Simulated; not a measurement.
**GaAsH (quartet): PBE, r2SCAN, PBE0, B3LYP, r2SCANh, wB97M-V over vertical spin and charge gaps, cc-pVDZ**

How well do these functionals follow the top wave-function level for GaAsH (quartet) over vertical spin and charge gaps?

Program: an electronic-structure code, Gaussian basis. Level of theory: cc-pVDZ, all electrons in the functionals. These are calculated values, not measurements.

To be run: PBE, r2SCAN, PBE0, B3LYP, r2SCANh, wB97M-V, at charge 0, quartet; charge 0, doublet; charge 0, sextet; charge 1, triplet; charge 1, quintet (not every functional at every point).

14 further runs of the same task are left out: 11 for a known fault of the program, 3 set aside as unsound or not needed. Runs told in other sessions of the task aren't counted.

### Step 1. What is computed

The geometry is a PBE0/def2-TZVP stationary point (not a proven minimum). No spin-orbit coupling is included. The filled d shell of Ga, As may be among the frozen orbitals whatever the setting's name suggests.

3 atoms, charge 0, spin multiplicity 4.

Atoms are counted from 1 here; the program's logs count them from 0.

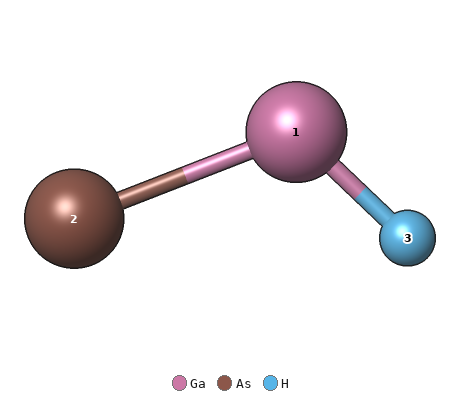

The geometry (gallium pink, arsenic brown, hydrogen blue); atoms are numbered from 1 in the order of the file.

No dispersion term is added; wB97M-V holds VV10 nonlocal correlation. B3LYP takes the VWN-RPA correlation.

The geometry shown and the zero of energy belong to the point charge 0, quartet. The yardstick, UCCSDTQ, and other wave-function levels (R restricted, U unrestricted, valence and pair active spaces) come from earlier runs.

### Step 2. PBE, charge 0, quartet

Contents of in.yaml:

```yaml
crystal:
  periodic: [false, false, false]
  atoms:
    - {symbol: Ga, position_ang: [0.000000, -0.505457, 0.594301]}
    - {symbol: As, position_ang: [0.000000, -0.435519, -1.914688]}
    - {symbol: H, position_ang: [0.000000, 0.940976, 1.320387]}
basis:
  gaussian: {orbitals: cc-pVDZ}
magnetization: {spin_polarized: true, initial_magnetization: 3}
hamiltonian: {xc: {name: PBE}}
output: {orbitals: {seedname: orbitals}}
```

Command:

```console
$ dft run in.yaml --threads 1 --pin off --events-out ev --progress --plain --max-ram 4096MiB --backend cpu
```

Standard output, cut to the lines that bear on the results:

```text
Functional definition: PBE
  name "PBE"
  cite "Perdew, Burke & Ernzerhof, Phys. Rev. Lett. 77, 3865 (1996) doi:10.1103/PhysRevLett.77.3865"
  parent pbe
[...]
692 factors; integrals over basis functions are off by at most 8.8e-4 eV
[...]
mean field -113214.75722440 eV, -4160.5655882781 hartree, gradient 4.1e-5 eV, S^2 3.754154; 4 other end points of the search recorded, 0 dependent functions left out
reference -113214.75725674 eV, -4160.5655894663 hartree; 34, 31 occupied and 25, 28 virtual orbitals, 692 factors
Total energy: -113214.75725674 eV, -4160.5655894663 hartree
```

It took 3.6 s on 1 thread of AMD EPYC 7R13, shared host.

From the report: ⟨S²⟩ of the determinant 3.754 (pure quartet: 3.75).

### Step 3. PBE, charge 0, doublet

in.yaml, as its differences from that of step 2:

```diff
@@ -8,3 +8,3 @@
   gaussian: {orbitals: cc-pVDZ}
-magnetization: {spin_polarized: true, initial_magnetization: 3}
+magnetization: {spin_polarized: true, initial_magnetization: 1}
 hamiltonian: {xc: {name: PBE}}
```

Launched as before.

Standard output, cut to the lines that bear on the results:

```text
Functional definition: PBE
  name "PBE"
  cite "Perdew, Burke & Ernzerhof, Phys. Rev. Lett. 77, 3865 (1996) doi:10.1103/PhysRevLett.77.3865"
  parent pbe
[...]
692 factors; integrals over basis functions are off by at most 8.8e-4 eV
[...]
mean field -113215.01401817 eV, -4160.5750252751 hartree, gradient 6.7e-6 eV, S^2 1.216397; 12 other end points of the search recorded, 0 dependent functions left out
reference -113215.01404896 eV, -4160.5750264067 hartree; 33, 32 occupied and 26, 27 virtual orbitals, 692 factors
Total energy: -113215.01404896 eV, -4160.5750264067 hartree
```

Run time: 13 s. Hardware: 1 thread of AMD EPYC 7R13, shared host.

From the report: ⟨S²⟩ of the determinant 1.216 (pure doublet: 0.75).

From charge 0, quartet: -24.8 kJ/mol.

### Step 4. PBE, charge 0, sextet

in.yaml, as its differences from that of step 3:

```diff
@@ -8,3 +8,3 @@
   gaussian: {orbitals: cc-pVDZ}
-magnetization: {spin_polarized: true, initial_magnetization: 1}
+magnetization: {spin_polarized: true, initial_magnetization: 5}
 hamiltonian: {xc: {name: PBE}}
```

The command is unchanged.

Standard output, cut to the lines that bear on the results:

```text
Functional definition: PBE
  name "PBE"
  cite "Perdew, Burke & Ernzerhof, Phys. Rev. Lett. 77, 3865 (1996) doi:10.1103/PhysRevLett.77.3865"
  parent pbe
[...]
692 factors; integrals over basis functions are off by at most 8.8e-4 eV
[...]
mean field -113211.36614435 eV, -4160.4409683846 hartree, gradient 6.9e-5 eV, S^2 8.753540; 0 other end points of the search recorded, 0 dependent functions left out
reference -113211.36617903 eV, -4160.4409696594 hartree; 35, 30 occupied and 24, 29 virtual orbitals, 692 factors
Total energy: -113211.36617903 eV, -4160.4409696594 hartree
```

Run time: 1.7 s. Hardware: 1 thread of AMD EPYC 7R13, shared host.

From the report: ⟨S²⟩ of the determinant 8.754 (pure sextet: 8.75).

From charge 0, quartet: +327.2 kJ/mol.

### Step 5. PBE, charge 1, triplet

in.yaml, as its differences from that of step 4:

```diff
@@ -8,3 +8,4 @@
   gaussian: {orbitals: cc-pVDZ}
-magnetization: {spin_polarized: true, initial_magnetization: 5}
+total_charge: 1
+magnetization: {spin_polarized: true, initial_magnetization: 2}
 hamiltonian: {xc: {name: PBE}}
```

Same command.

Standard output, cut to the lines that bear on the results:

```text
Functional definition: PBE
  name "PBE"
  cite "Perdew, Burke & Ernzerhof, Phys. Rev. Lett. 77, 3865 (1996) doi:10.1103/PhysRevLett.77.3865"
  parent pbe
[...]
692 factors; integrals over basis functions are off by at most 8.8e-4 eV
[...]
mean field -113207.47497204 eV, -4160.2979704398 hartree, gradient 1.7e-5 eV, S^2 2.025563; 6 other end points of the search recorded, 0 dependent functions left out
reference -113207.47500681 eV, -4160.2979717175 hartree; 33, 31 occupied and 26, 28 virtual orbitals, 692 factors
Total energy: -113207.47500681 eV, -4160.2979717175 hartree
```

It took 4.7 s on 1 thread of AMD EPYC 7R13, shared host.

From the report: ⟨S²⟩ of the determinant 2.026 (pure triplet: 2.00).

From charge 0, quartet: +702.6 kJ/mol.

### Step 6. PBE, charge 1, quintet

in.yaml, as its differences from that of step 5:

```diff
@@ -9,3 +9,3 @@
 total_charge: 1
-magnetization: {spin_polarized: true, initial_magnetization: 2}
+magnetization: {spin_polarized: true, initial_magnetization: 4}
 hamiltonian: {xc: {name: PBE}}
```

Same command.

Standard output, cut to the lines that bear on the results:

```text
Functional definition: PBE
  name "PBE"
  cite "Perdew, Burke & Ernzerhof, Phys. Rev. Lett. 77, 3865 (1996) doi:10.1103/PhysRevLett.77.3865"
  parent pbe
[...]
692 factors; integrals over basis functions are off by at most 8.8e-4 eV
[...]
mean field -113205.77763488 eV, -4160.2355944496 hartree, gradient 4.4e-5 eV, S^2 6.005516; 0 other end points of the search recorded, 0 dependent functions left out
reference -113205.77767153 eV, -4160.2355957966 hartree; 34, 30 occupied and 25, 29 virtual orbitals, 692 factors
Total energy: -113205.77767153 eV, -4160.2355957966 hartree
```

It took 1.6 s on 1 thread of AMD EPYC 7R13, shared host.

From the report: ⟨S²⟩ of the determinant 6.006 (pure quintet: 6.00).

From charge 0, quartet: +866.4 kJ/mol.

### Step 7. r2SCAN, charge 0, quartet

in.yaml, as its differences from that of step 6:

```diff
@@ -8,5 +8,3 @@
   gaussian: {orbitals: cc-pVDZ}
-total_charge: 1
-magnetization: {spin_polarized: true, initial_magnetization: 4}
-hamiltonian: {xc: {name: PBE}}
-output: {orbitals: {seedname: orbitals}}
+magnetization: {spin_polarized: true, initial_magnetization: 3}
+hamiltonian: {xc: {name: r2SCAN}}
```

Same command.

Standard output, cut to the lines that bear on the results:

```text
Functional definition: r2SCAN
  name "r2SCAN"
  cite "Furness, Kaplan, Ning, Perdew & Sun, J. Phys. Chem. Lett. 11, 8208 (2020) doi:10.1021/acs.jpclett.0c02405"
  cite "Furness, Kaplan, Ning, Perdew & Sun, J. Phys. Chem. Lett. 11, 9248 (2020) doi:10.1021/acs.jpclett.0c03077"
  parent r2scan
[...]
692 factors; integrals over basis functions are off by at most 8.8e-4 eV
[...]
mean field -113231.27439109 eV, -4161.1725829581 hartree, gradient 4.1e-5 eV, S^2 3.760473; 0 other end points of the search recorded, 0 dependent functions left out
reference -113231.27440328 eV, -4161.1725834061 hartree; 34, 31 occupied and 25, 28 virtual orbitals, 692 factors
Total energy: -113231.27440328 eV, -4161.1725834061 hartree
```

It took 3.8 s on 1 thread of AMD EPYC 7R13, shared host.

From the report: ⟨S²⟩ of the determinant 3.760 (pure quartet: 3.75).

### Step 8. r2SCAN, charge 0, doublet

in.yaml, as its differences from that of step 7:

```diff
@@ -8,3 +8,4 @@
   gaussian: {orbitals: cc-pVDZ}
-magnetization: {spin_polarized: true, initial_magnetization: 3}
+magnetization: {spin_polarized: true, initial_magnetization: 1}
 hamiltonian: {xc: {name: r2SCAN}}
+output: {forces: true}
```

The command is unchanged.

Standard output:

```text
Functional definition: r2SCAN
  name "r2SCAN"
  cite "Furness, Kaplan, Ning, Perdew & Sun, J. Phys. Chem. Lett. 11, 8208 (2020) doi:10.1021/acs.jpclett.0c02405"
  cite "Furness, Kaplan, Ning, Perdew & Sun, J. Phys. Chem. Lett. 11, 9248 (2020) doi:10.1021/acs.jpclett.0c03077"
  parent r2scan
  parameter k0 = 0.174
  parameter k1 = 0.065
  parameter a1 = 4.9479
  exchange = r2scan_x(k0 = k0, k1 = k1, a1 = a1)
  correlation = r2scan_c
692 factors; integrals over basis functions are off by at most 8.8e-4 eV
mean field evaluation 1: about -113229.5734 eV, gradient 1.3e1 eV
mean field evaluation 2: about -113211.7607 eV, gradient 3.9e1 eV
mean field evaluation 4: about -113230.5458 eV, gradient 7.0e0 eV
mean field evaluation 8: about -113231.0691 eV, gradient 1.2e-1 eV
mean field evaluation 16: about -113231.0695 eV, gradient 2.5e-3 eV
mean field evaluation 32: about -113231.4450 eV, gradient 2.2e-4 eV
mean field evaluation 64: about -113231.0695 eV, gradient 1.7e-3 eV
mean field evaluation 96: about -113231.0695 eV, gradient 3.3e-2 eV
mean field evaluation 128: about -113231.2327 eV, gradient 3.6e-1 eV
mean field -113231.44498277 eV, -4161.1788520867 hartree, gradient 1.6e-5 eV, S^2 1.434157; 12 other end points of the search recorded, 0 dependent functions left out
the calculation of the forces begins
reference -113231.44499480 eV, -4161.1788525287 hartree; 33, 32 occupied and 26, 27 virtual orbitals, 692 factors
Total energy: -113231.44499480 eV, -4161.1788525287 hartree
Atom 0 at     0.000000    -0.505457     0.594301 Å, force     0.000000     0.632347    -1.147120 eV/Å
Atom 1 at     0.000000    -0.435519    -1.914688 Å, force    -0.000000    -0.218293     1.025923 eV/Å
Atom 2 at     0.000000     0.940976     1.320387 Å, force     0.000000    -0.414055     0.121197 eV/Å
Dipole moment:    -0.000000    -0.028257     0.212640 e Å
```

Run time: 35 s. Hardware: 1 thread of AMD EPYC 7R13, shared host.

From the report: ⟨S²⟩ of the determinant 1.434 (pure doublet: 0.75). The determinant of r2SCAN (⟨S²⟩ 1.43) is far from a pure spin state, so its energy mixes those of several spin states; that is harmless only where they are near-degenerate.

From charge 0, quartet: -16.5 kJ/mol.

### Step 9. r2SCAN, charge 0, sextet

in.yaml, as its differences from that of step 8:

```diff
@@ -8,3 +8,3 @@
   gaussian: {orbitals: cc-pVDZ}
-magnetization: {spin_polarized: true, initial_magnetization: 1}
+magnetization: {spin_polarized: true, initial_magnetization: 5}
 hamiltonian: {xc: {name: r2SCAN}}
```

The command is unchanged.

Standard output:

```text
Functional definition: r2SCAN
  name "r2SCAN"
  cite "Furness, Kaplan, Ning, Perdew & Sun, J. Phys. Chem. Lett. 11, 8208 (2020) doi:10.1021/acs.jpclett.0c02405"
  cite "Furness, Kaplan, Ning, Perdew & Sun, J. Phys. Chem. Lett. 11, 9248 (2020) doi:10.1021/acs.jpclett.0c03077"
  parent r2scan
  parameter k0 = 0.174
  parameter k1 = 0.065
  parameter a1 = 4.9479
  exchange = r2scan_x(k0 = k0, k1 = k1, a1 = a1)
  correlation = r2scan_c
692 factors; integrals over basis functions are off by at most 8.8e-4 eV
mean field evaluation 1: about -113227.4291 eV, gradient 7.0e0 eV
mean field evaluation 2: about -113226.7851 eV, gradient 9.8e0 eV
mean field evaluation 4: about -113227.9612 eV, gradient 3.7e-1 eV
mean field evaluation 8: about -113227.9591 eV, gradient 1.1e-2 eV
mean field evaluation 16: about -113227.9591 eV, gradient 3.5e-5 eV
mean field -113227.95906288 eV, -4161.0507468935 hartree, gradient 3.5e-5 eV, S^2 8.758269; 0 other end points of the search recorded, 0 dependent functions left out
the calculation of the forces begins
reference -113227.95907535 eV, -4161.0507473519 hartree; 35, 30 occupied and 24, 29 virtual orbitals, 692 factors
Total energy: -113227.95907535 eV, -4161.0507473519 hartree
Atom 0 at     0.000000    -0.505457     0.594301 Å, force    -0.000000    -0.763099     2.044445 eV/Å
Atom 1 at     0.000000    -0.435519    -1.914688 Å, force     0.000000     0.371215    -1.678408 eV/Å
Atom 2 at     0.000000     0.940976     1.320387 Å, force     0.000000     0.391883    -0.366037 eV/Å
Dipole moment:    -0.000000     0.065730    -0.526405 e Å
```

Run time: 4.2 s. Hardware: 1 thread of AMD EPYC 7R13, shared host.

From the report: ⟨S²⟩ of the determinant 8.758 (pure sextet: 8.75).

From charge 0, quartet: +319.9 kJ/mol.

### Step 10. r2SCAN, charge 1, triplet

in.yaml, as its differences from that of step 9:

```diff
@@ -8,4 +8,4 @@
   gaussian: {orbitals: cc-pVDZ}
-magnetization: {spin_polarized: true, initial_magnetization: 5}
+total_charge: 1
+magnetization: {spin_polarized: true, initial_magnetization: 2}
 hamiltonian: {xc: {name: r2SCAN}}
-output: {forces: true}
```

Same command.

Standard output, cut to the lines that bear on the results:

```text
Functional definition: r2SCAN
  name "r2SCAN"
  cite "Furness, Kaplan, Ning, Perdew & Sun, J. Phys. Chem. Lett. 11, 8208 (2020) doi:10.1021/acs.jpclett.0c02405"
  cite "Furness, Kaplan, Ning, Perdew & Sun, J. Phys. Chem. Lett. 11, 9248 (2020) doi:10.1021/acs.jpclett.0c03077"
  parent r2scan
[...]
692 factors; integrals over basis functions are off by at most 8.8e-4 eV
[...]
mean field -113223.73892948 eV, -4160.8956598516 hartree, gradient 2.4e-5 eV, S^2 2.042409; 2 other end points of the search recorded, 0 dependent functions left out
reference -113223.73894221 eV, -4160.8956603197 hartree; 33, 31 occupied and 26, 28 virtual orbitals, 692 factors
Total energy: -113223.73894221 eV, -4160.8956603197 hartree
```

Wall time 4.6 s (1 thread of AMD EPYC 7R13, shared host).

From the report: ⟨S²⟩ of the determinant 2.042 (pure triplet: 2.00).

From charge 0, quartet: +727.1 kJ/mol.

### Step 11. r2SCAN, charge 1, quintet

in.yaml, as its differences from that of step 10:

```diff
@@ -9,3 +9,4 @@
 total_charge: 1
-magnetization: {spin_polarized: true, initial_magnetization: 2}
+magnetization: {spin_polarized: true, initial_magnetization: 4}
 hamiltonian: {xc: {name: r2SCAN}}
+output: {forces: true}
```

Same command.

Standard output:

```text
Functional definition: r2SCAN
  name "r2SCAN"
  cite "Furness, Kaplan, Ning, Perdew & Sun, J. Phys. Chem. Lett. 11, 8208 (2020) doi:10.1021/acs.jpclett.0c02405"
  cite "Furness, Kaplan, Ning, Perdew & Sun, J. Phys. Chem. Lett. 11, 9248 (2020) doi:10.1021/acs.jpclett.0c03077"
  parent r2scan
  parameter k0 = 0.174
  parameter k1 = 0.065
  parameter a1 = 4.9479
  exchange = r2scan_x(k0 = k0, k1 = k1, a1 = a1)
  correlation = r2scan_c
692 factors; integrals over basis functions are off by at most 8.8e-4 eV
mean field evaluation 1: about -113221.6387 eV, gradient 8.2e0 eV
mean field evaluation 2: about -113221.8646 eV, gradient 6.9e0 eV
mean field evaluation 4: about -113222.2197 eV, gradient 5.7e-1 eV
mean field evaluation 8: about -113222.2201 eV, gradient 1.8e-2 eV
mean field evaluation 16: about -113222.2201 eV, gradient 1.9e-5 eV
mean field -113222.22012569 eV, -4160.8398448419 hartree, gradient 1.9e-5 eV, S^2 6.013838; 0 other end points of the search recorded, 0 dependent functions left out
the calculation of the forces begins
reference -113222.22013829 eV, -4160.8398453050 hartree; 34, 30 occupied and 25, 29 virtual orbitals, 692 factors
Total energy: -113222.22013829 eV, -4160.8398453050 hartree
Atom 0 at     0.000000    -0.505457     0.594301 Å, force    -0.000000    -0.924831     1.464373 eV/Å
Atom 1 at     0.000000    -0.435519    -1.914688 Å, force     0.000000     0.333591    -1.242601 eV/Å
Atom 2 at     0.000000     0.940976     1.320387 Å, force     0.000000     0.591240    -0.221772 eV/Å
Dipole moment:    -0.000000     0.091700     0.248095 e Å
```

Wall time 4.3 s (1 thread of AMD EPYC 7R13, shared host).

From the report: ⟨S²⟩ of the determinant 6.014 (pure quintet: 6.00).

From charge 0, quartet: +873.6 kJ/mol.

### Step 12. PBE0, charge 0, quartet

in.yaml, as its differences from that of step 11:

```diff
@@ -8,5 +8,4 @@
   gaussian: {orbitals: cc-pVDZ}
-total_charge: 1
-magnetization: {spin_polarized: true, initial_magnetization: 4}
-hamiltonian: {xc: {name: r2SCAN}}
-output: {forces: true}
+magnetization: {spin_polarized: true, initial_magnetization: 3}
+hamiltonian: {xc: {name: PBE0}}
+output: {orbitals: {seedname: orbitals}}
```

Launched as before.

Standard output, cut to the lines that bear on the results:

```text
Functional definition: PBE0
  name "PBE0"
  cite "Adamo & Barone, J. Chem. Phys. 110, 6158 (1999) doi:10.1063/1.478522"
  cite "Perdew, Burke & Ernzerhof, Phys. Rev. Lett. 77, 3865 (1996) doi:10.1103/PhysRevLett.77.3865"
  parent pbe
[...]
692 factors; integrals over basis functions are off by at most 8.8e-4 eV
[...]
mean field -113217.66091719 eV, -4160.6722970199 hartree, gradient 4.3e-5 eV, S^2 3.757942; 1 other end points of the search recorded, 0 dependent functions left out
reference -113217.66094141 eV, -4160.6722979100 hartree; 34, 31 occupied and 25, 28 virtual orbitals, 692 factors
Total energy: -113217.66094141 eV, -4160.6722979100 hartree
```

Wall time 2.7 s (1 thread of AMD EPYC 7R13, shared host).

From the report: ⟨S²⟩ of the determinant 3.758 (pure quartet: 3.75).

### Step 13. PBE0, charge 0, doublet

in.yaml, as its differences from that of step 12:

```diff
@@ -8,4 +8,4 @@
   gaussian: {orbitals: cc-pVDZ}
-magnetization: {spin_polarized: true, initial_magnetization: 3}
+magnetization: {spin_polarized: true, initial_magnetization: 1}
 hamiltonian: {xc: {name: PBE0}}
-output: {orbitals: {seedname: orbitals}}
+output: {forces: true, orbitals: {seedname: orbitals}}
```

The command is unchanged.

Standard output:

```text
Functional definition: PBE0
  name "PBE0"
  cite "Adamo & Barone, J. Chem. Phys. 110, 6158 (1999) doi:10.1063/1.478522"
  cite "Perdew, Burke & Ernzerhof, Phys. Rev. Lett. 77, 3865 (1996) doi:10.1103/PhysRevLett.77.3865"
  parent pbe
  parameter a = 0.25
  parameter kappa = 0.804
  parameter beta = 0.06672455060314922
  exchange = (1 - a)*pbe_x(kappa = kappa, mu = beta*pi^2/3) + a*exact_x
  correlation = pbe_c(beta = beta)
692 factors; integrals over basis functions are off by at most 8.8e-4 eV
mean field evaluation 1: about -113216.2316 eV, gradient 1.1e1 eV
mean field evaluation 2: about -113207.5601 eV, gradient 3.1e1 eV
mean field evaluation 4: about -113217.4015 eV, gradient 1.5e0 eV
mean field evaluation 8: about -113217.4332 eV, gradient 8.0e-2 eV
mean field evaluation 16: about -113217.4335 eV, gradient 3.7e-3 eV
mean field evaluation 32: about -113217.4466 eV, gradient 5.1e-1 eV
mean field evaluation 64: about -113217.8152 eV, gradient 4.0e-2 eV
mean field evaluation 96: about -113217.2227 eV, gradient 1.3e-2 eV
mean field -113217.81530099 eV, -4160.6779705200 hartree, gradient 1.1e-5 eV, S^2 1.439340; 11 other end points of the search recorded, 0 dependent functions left out
the calculation of the forces begins
reference -113217.81532435 eV, -4160.6779713785 hartree; 33, 32 occupied and 26, 27 virtual orbitals, 692 factors
Total energy: -113217.81532435 eV, -4160.6779713785 hartree
Atom 0 at     0.000000    -0.505457     0.594301 Å, force    -0.000000     0.565941    -1.125831 eV/Å
Atom 1 at     0.000000    -0.435519    -1.914688 Å, force    -0.000000    -0.216853     0.971907 eV/Å
Atom 2 at     0.000000     0.940976     1.320387 Å, force     0.000000    -0.349088     0.153924 eV/Å
Dipole moment:    -0.000000    -0.029646     0.213057 e Å
```

It took 18 s on 1 thread of AMD EPYC 7R13, shared host.

From the report: ⟨S²⟩ of the determinant 1.439 (pure doublet: 0.75). The determinant of PBE0 (⟨S²⟩ 1.44) is far from a pure spin state, so its energy mixes those of several spin states; that is harmless only where they are near-degenerate.

From charge 0, quartet: -14.9 kJ/mol.

### Step 14. PBE0, charge 0, sextet

in.yaml, as its differences from that of step 13:

```diff
@@ -8,3 +8,3 @@
   gaussian: {orbitals: cc-pVDZ}
-magnetization: {spin_polarized: true, initial_magnetization: 1}
+magnetization: {spin_polarized: true, initial_magnetization: 5}
 hamiltonian: {xc: {name: PBE0}}
```

Launched as before.

Standard output:

```text
Functional definition: PBE0
  name "PBE0"
  cite "Adamo & Barone, J. Chem. Phys. 110, 6158 (1999) doi:10.1063/1.478522"
  cite "Perdew, Burke & Ernzerhof, Phys. Rev. Lett. 77, 3865 (1996) doi:10.1103/PhysRevLett.77.3865"
  parent pbe
  parameter a = 0.25
  parameter kappa = 0.804
  parameter beta = 0.06672455060314922
  exchange = (1 - a)*pbe_x(kappa = kappa, mu = beta*pi^2/3) + a*exact_x
  correlation = pbe_c(beta = beta)
692 factors; integrals over basis functions are off by at most 8.8e-4 eV
mean field evaluation 1: about -113213.9263 eV, gradient 5.6e0 eV
mean field evaluation 2: about -113213.9910 eV, gradient 5.2e0 eV
mean field evaluation 4: about -113214.2924 eV, gradient 7.1e-1 eV
mean field evaluation 8: about -113214.3096 eV, gradient 2.5e-2 eV
mean field evaluation 16: about -113214.3096 eV, gradient 4.9e-5 eV
mean field -113214.30957608 eV, -4160.5491375056 hartree, gradient 4.9e-5 eV, S^2 8.756502; 0 other end points of the search recorded, 0 dependent functions left out
the calculation of the forces begins
reference -113214.30960197 eV, -4160.5491384572 hartree; 35, 30 occupied and 24, 29 virtual orbitals, 692 factors
Total energy: -113214.30960197 eV, -4160.5491384572 hartree
Atom 0 at     0.000000    -0.505457     0.594301 Å, force    -0.000000    -0.797304     2.129465 eV/Å
Atom 1 at     0.000000    -0.435519    -1.914688 Å, force    -0.000000     0.371955    -1.784053 eV/Å
Atom 2 at     0.000000     0.940976     1.320387 Å, force     0.000000     0.425349    -0.345413 eV/Å
Dipole moment:    -0.000000     0.068600    -0.539180 e Å
```

It took 3 s on 1 thread of AMD EPYC 7R13, shared host.

From the report: ⟨S²⟩ of the determinant 8.757 (pure sextet: 8.75).

From charge 0, quartet: +323.4 kJ/mol.

(Continued in part 2 of 3.)
